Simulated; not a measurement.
# Band gap of BaIBr (Pnma) from density functionals to GW, part 2 of 2

Aim: the gap of BaIBr (Pnma) at several levels of theory on one structure, with the time that each takes.

Density functionals, hybrids and G0W0, plane waves, PAW. Known limits of the many-body steps: not at the basis limit; no spin-orbit coupling.

So far. Step 4 (HSE06 on the 2×4×2 mesh): The gap stands +0.51 eV against r2SCAN. Step 5 (HSE06+SOC on the 2×4×2 mesh): The gap stands −0.28 eV against HSE06.

In doubt: masses and optical values from hybrid runs of this build are listed as unsure (step 7), which bears on the screening that GW takes from such a start.

## (6) G0W0@r2SCAN, 2×4×2 mesh, 2956 empty bands, screening to 200 eV, hard PAW files

Now the one-shot GW correction: screening in the RPA, then the self-energy of the levels asked for. This step takes hard PAW files.

This step: G0W0 on r2SCAN, plane waves, PAW.

input.yaml reads:

```yaml
crystal:
  lattice:
    - [8.81446039, 0.0, 0.0]
    - [0.0, 5.12429103, 0.0]
    - [0.0, 0.0, 10.19167839]
  atoms:
    - { symbol: Ba, position: [0.72882454, 0.25, 0.37513703] }
    - { symbol: Ba, position: [0.27117546, 0.75, 0.62486297] }
    - { symbol: Ba, position: [0.77117546, 0.75, 0.87513703] }
    - { symbol: Ba, position: [0.22882454, 0.25, 0.12486297] }
    - { symbol: I, position: [0.47161056, 0.25, 0.83177655] }
    - { symbol: I, position: [0.52838944, 0.75, 0.16822345] }
    - { symbol: I, position: [0.02838944, 0.75, 0.33177655] }
    - { symbol: I, position: [0.97161056, 0.25, 0.66822345] }
    - { symbol: Br, position: [0.8564719, 0.25, 0.06668585] }
    - { symbol: Br, position: [0.1435281, 0.75, 0.93331415] }
    - { symbol: Br, position: [0.6435281, 0.75, 0.56668585] }
    - { symbol: Br, position: [0.3564719, 0.25, 0.43331415] }
kpoints:
  mp_grid: { grid: [2, 4, 2] }
hamiltonian:
  xc: r2scan
  pseudopotentials: { kind: paw, source: dft }
scf:
  occupations: { method: fixed }
gw:
  n_empty_bands: 2956
  ecut_chi: 200.0
  qp_bands: [v4, c4]
  qp_kpoints: band_edges
  screening: { model: contour_deformation }
```

Started as:

```bash
> dft run input.yaml --threads 16 --pin off --max-ram 82944MiB --backend cuda --events-out ev --progress --plain --runs-dir out --devices 1 --max-vram 78GiB
```

Numbers of over 12 decimals in the logs are rounded to 6 here.

The log of the run:

```text
GPUs: using 1 of 1 available (devices: 1).
[...]
Crystal: 12 atoms, lattice volume = 460.336 Å³
Basis set: ecut = 680 eV, 18563 PW (Γ), exchange–correlation on 432×256×500 points (64 copies of the dense FFT grid, shifted against one another)
Bands: 106, of which v1, the nominal top of the filled ones, is band 88 counted from 1 (87 counted from 0)
Symmetry: 8 space group operations
[...]
k-points: 12 of 16
[...]
5    90     10.6662    -6.0062    -3.8288   -10.2988  0.8295    11.1321    11.1300  root
     5    91     10.8026    -6.2731    -3.9170   -10.6915  0.8256    11.3066    11.3039  root
[...]
11    89     10.9759    -6.2449    -3.9296   -10.6640  0.8253    11.4679    11.4654  root
    11    90     10.9759    -6.2449    -3.9296   -10.6640  0.8253    11.4679    11.4654  root
    11    91     10.9759    -6.2449    -3.9296   -10.6640  0.8253    11.4679    11.4654  root
    11    92     10.9759    -6.2449    -3.9296   -10.6640  0.8253    11.4679    11.4654  root
[key lines of the parts left out:]
SCF converged after 9 iterations
```

Elapsed: 3.8 min, on 1 × NVIDIA GB200 (shared by 2 runs) with 16 threads of Arm Neoverse V2, shared host; peak memory 29 GiB; 11 min of CPU time.

Numbers from this step:

```
bands summed                                 : 3044
RPA ε∞ on this mesh (eigenvalues)            : 3.371, 3.372, 3.372
plane waves in the screening matrix          : 2985
G0W0 gap on the mesh                         : 5.636 eV
k of the valence top                         : 0, 0, 0
k of the conduction bottom                   : 0, 0, 0
starting gap on the mesh                     : 3.992 eV
least direct G0W0 gap on the computed points : 5.636 eV
```

The gap on the mesh goes from 3.99 eV to 5.64 eV, a correction of +1.64 eV. Between the two edge states, bare exchange in place of the xc potential would open the gap by 6.63 eV, and correlation takes back 4.99 eV.

## (7) G0W0@HSE06, 2×4×2 mesh, 1549 empty bands, screening to 130 eV, hard PAW files

The same correction from a different start measures what one shot leaves open. Bands and cutoff are not those of the step before, so part of the change comes from them.

This step: G0W0 on HSE06, plane waves, PAW.

input.yaml, as its differences from that of step 6:

```diff
@@ -21,3 +21,3 @@
 hamiltonian:
-  xc: r2scan
+  xc: hse06
   pseudopotentials: { kind: paw, source: dft }
@@ -26,4 +26,4 @@
 gw:
-  n_empty_bands: 2956
-  ecut_chi: 200.0
+  n_empty_bands: 1549
+  ecut_chi: 130.0
   qp_bands: [v4, c4]
```

The log of the run:

```text
GPUs: using 1 of 1 available (devices: 1).
[...]
Crystal: 12 atoms, lattice volume = 460.336 Å³
Basis set: ecut = 680 eV, 18563 PW (Γ)
Bands: 106, of which v1, the nominal top of the filled ones, is band 88 counted from 1 (87 counted from 0)
Symmetry: 8 space group operations
[...]
k-points: 12 of 16
[...]
5    89     10.7976    -5.7642    -3.6576    -9.8558  0.8402    11.2333    11.2316  root
     5    90     10.7976    -5.7642    -3.6576    -9.8558  0.8402    11.2333    11.2316  root
     5    91     10.9541    -6.0310    -3.7380   -10.2382  0.8367    11.4254    11.4234  root
[...]
11    89     11.1101    -5.9663    -3.7304   -10.1499  0.8372    11.5652    11.5633  root
    11    90     11.1101    -5.9663    -3.7304   -10.1499  0.8372    11.5652    11.5633  root
    11    91     11.1101    -5.9663    -3.7304   -10.1499  0.8372    11.5652    11.5633  root
    11    92     11.1101    -5.9663    -3.7304   -10.1499  0.8372    11.5652    11.5633  root
```

Elapsed: 9.6 min, on 1 × NVIDIA GB200 (shared by 2 runs) with 16 threads; peak memory 14 GiB; 22 min of CPU time.

Numbers from this step:

```yaml
bands_summed: 1637
rpa_eps_infinity_on_this_mesh_eigenvalues: 3.212, 3.215, 3.215
plane_waves_in_the_screening_matrix: 1567
g0w0_gap_on_the_mesh: 5.695 eV
k_of_the_valence_top: 0, 0, 0
k_of_the_conduction_bottom: 0, 0, 0
starting_gap_on_the_mesh: 4.505 eV
least_direct_g0w0_gap_on_the_computed_points: 5.695 eV
```

Against the run with 2×4×2 mesh, 2956 empty bands, screening to 200 eV, hard PAW files on r2SCAN, the gap moves by +0.06 eV, while the start moved by +0.51 eV.

## (8) Gap and cost by level

Times are wall times on 1 × NVIDIA GB200 (shared by 2 runs) with 16 threads of Arm Neoverse V2, shared host, good to a factor of about two. G0W0 rows are gaps on the mesh, lowered by the amount that the mesh misses the start's edges, a rough step that assumes the same correction there, and left as they are where G0W0 moved an edge. Each GW time includes its own self-consistent start, and the row with a band path holds that path's cost.

```csv
level,mesh,"empty bands, cutoff",gap (eV),least direct gap (eV),time
r2SCAN,4×4×2,-,3.99,3.99,3.2 s
r2SCAN+SOC,4×4×2,-,3.74,3.74,5.6 s
HSE06,2×4×2,-,4.51,4.51,21 s
HSE06+SOC,2×4×2,-,4.22,4.22,74 s
G0W0@r2SCAN,2×4×2,"2956, 200 eV",5.64,-,3.8 min
G0W0@HSE06,2×4×2,"1549, 130 eV",5.69,-,9.6 min
```

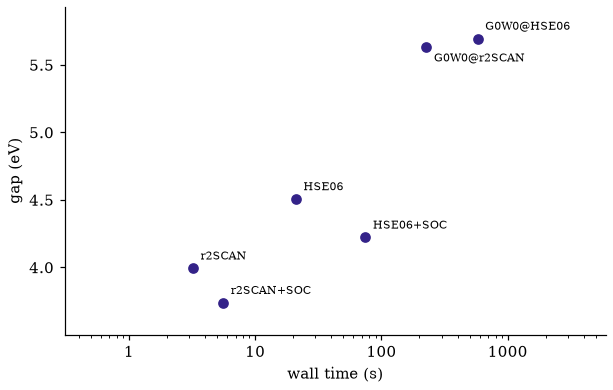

Gap against wall time for each level.

## (9) What came out

```yaml
r2scan: 3.99 eV
r2scan_soc: 3.74 eV
hse06: 4.51 eV
hse06_soc: 4.22 eV
g0w0_r2scan: 5.64 eV (3044 bands)
g0w0_hse06: 5.69 eV (1637 bands)
how_g0w0_is_read: gap on the mesh, lowered by the amount that the mesh misses the start's edges, a rough step that assumes the same correction there
known_limits: not at the basis limit; no spin-orbit coupling
```

In words: No functional comes within 0.25 eV of G0W0@r2SCAN. Of the functionals, HSE06 lies nearest G0W0@r2SCAN (−1.13 eV), at 0.093 times its time. The G0W0 values span 0.06 eV over their starting points, which themselves span 0.51 eV; the highest and lowest are at different counts of bands, so the spread is not like for like. Spin-orbit coupling changes the r2SCAN gap by −0.26 eV; only rows marked SOC hold it. The G0W0 rows differ in bands and cutoff, so their differences hold a basis part of either sign. Bands and cutoff are finite, so the gap is not at the basis limit. The miss can reach some tenths of an eV and take either sign; the mesh is an error of its own.

[Paths, hosts, dates, memory and timing lines, banners, echoed tables and standing remarks are left out of the program output.]

[Logs are printed without paths, hosts, clocks, repeated set-up lines and the standing remarks that a program may print on its own settings, such as how far it seeks lower states.]

[Runs of the session that timed out or met a known fault of the program may be left out.]

[Cells called generated may have been cut or substituted from an entry of the Crystallography Open Database or the Materials Project.]

[Hosts, paths, dates, database ids (printed as entryN), source tags and the programs' standing remarks are cut or masked in the printed files.]
